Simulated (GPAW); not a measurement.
Consider GaN (P6_3mc).

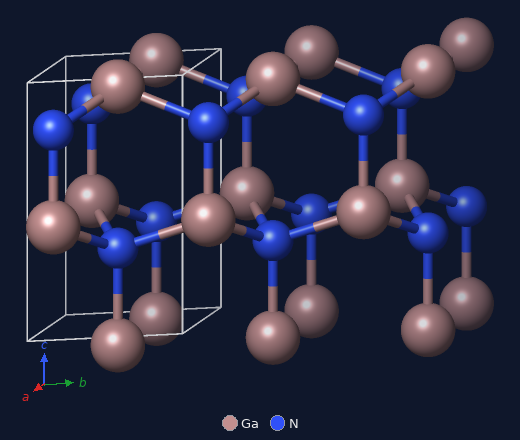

The structure (gallium pink, nitrogen blue). 2×3×1 cells are drawn. Some periodic images of atoms are drawn too.

```xyz
4
Lattice="3.1800 0.0000 0.0000 -1.5900 2.7540 0.0000 0.0000 0.0000 5.1660" Properties=species:S:1:pos:R:3 pbc="T T T"
Ga    1.5900    0.9180    2.5830
Ga    0.0000    1.8360    0.0000
N     1.5900    0.9180    4.5203
N     0.0000    1.8360    1.9373
```

Absorber: atom 3, with 1 Ga at 1.94 Å and 3 Ga at 1.95 Å (tetrahedral, site symmetry 3m). Method: GPAW, revPBE, full core hole (charged cell), 12-atom cell with 5.5 Å between holes, 5×5×5 k points, dipole transitions, Gaussian full width 0.9 eV up to 4 eV, rising linearly to 3.5 eV at 25 eV.

The database entry behind the starting cell differs from later determinations by our own check (about 0.3 % short, ideal inner coordinate), so it need not match the best structure at ambient conditions.

Question: What does the N K edge look like?

Main maxima up to 24 eV above the zero (height): 3.8 eV (2.32), 5.6 eV (3.15), 8.0 eV (1.52), 11.4 eV (0.81) and 22.2 eV (1.04). A K edge sees empty p states on the absorber. The total-energy difference plus the lowest empty eigenvalue puts the zero at 405.19 eV. One term is added: -7.82 eV, since the hole is spin-paired here and a spin-polarised one costs that much less in the free atom (computed apart). The photon energy is then 397.37 eV. The functional and the charged cell's background leave an error of a few eV in such absolute values.

The N K spectrum (energy from the lowest empty level; intensity scaled to a mean of 1 over the first 20 eV; polarised curves are means over the symmetry-equivalent atoms):

```csv
E (eV),isotropic,ε ⊥ c,ε ∥ c
-2.0,0.00,0.00,0.00
-0.5,0.00,0.00,0.00
1.0,0.09,0.10,0.07
2.5,0.71,0.73,0.68
4.0,2.30,2.04,2.81
5.5,3.13,3.69,2.02
7.0,1.50,1.32,1.86
8.5,1.30,1.03,1.85
10.0,0.72,0.84,0.47
11.5,0.81,1.00,0.42
13.0,0.54,0.53,0.56
14.5,0.36,0.26,0.55
16.0,0.44,0.39,0.53
17.5,0.54,0.49,0.64
19.0,0.73,0.71,0.77
20.5,0.90,0.96,0.79
22.0,1.04,1.09,0.94
23.5,0.92,0.90,0.96
25.0,0.73,0.68,0.82
26.5,0.74,0.71,0.80
28.0,0.76,0.79,0.69
```

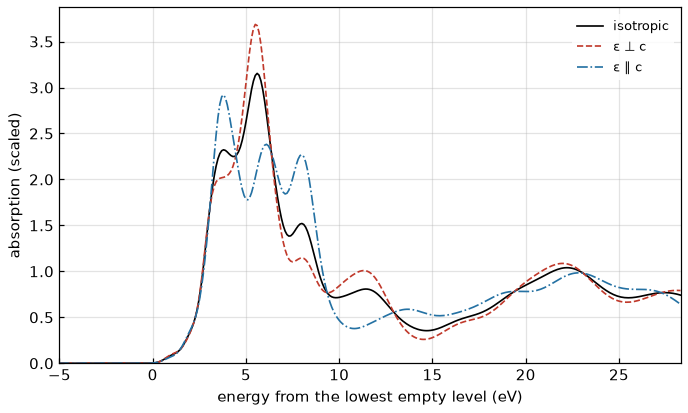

The N K edge.

The holes are only 5.5 Å apart, so the shape is probably not converged with cell size; no larger cell was run here. The mesh is coarse (0.28 Å⁻¹ between points), so small maxima may be mesh ripples. Lifetime broadening is put in by hand, and intensities beyond about 20 eV depend on it and on the partial waves. The structure is a published determination, not relaxed.

Run times and hardware (GPAW, revPBE, GaN, cutoff 500 eV), all on 4 MPI ranks of Arm Neoverse V2, shared host:

| run | atoms | k-mesh | spectrum's k-mesh | empty bands | core hole | wall time |
| --- | --- | --- | --- | --- | --- | --- |
| SCF | 4 | 9×9×5 | – | – | – | 13 s |
| core-level spectrum | 12 | 4×4×4 | 5×5×5 | 84 | FCH | 1.7 min |

[Banner, clock and machine lines of the logs are left out without a mark of their own.]

[Logs are printed without paths, hosts, clocks, repeated set-up lines and the standing remarks that a program may print on its own settings, such as how far it seeks lower states.]

[Hosts, paths, dates, database ids (printed as entryN), source tags and the programs' standing remarks are cut or masked in the printed files.]

[Lists of maxima count a maximum above −3 eV only where it reaches 4 % of the highest in the window and stands out from its surroundings by 2 % of it (1.5 % where it reaches 55 %); shoulders and weaker maxima are passed over, and of the rest the first, up to two pre-edge ones and the few strongest are named.]
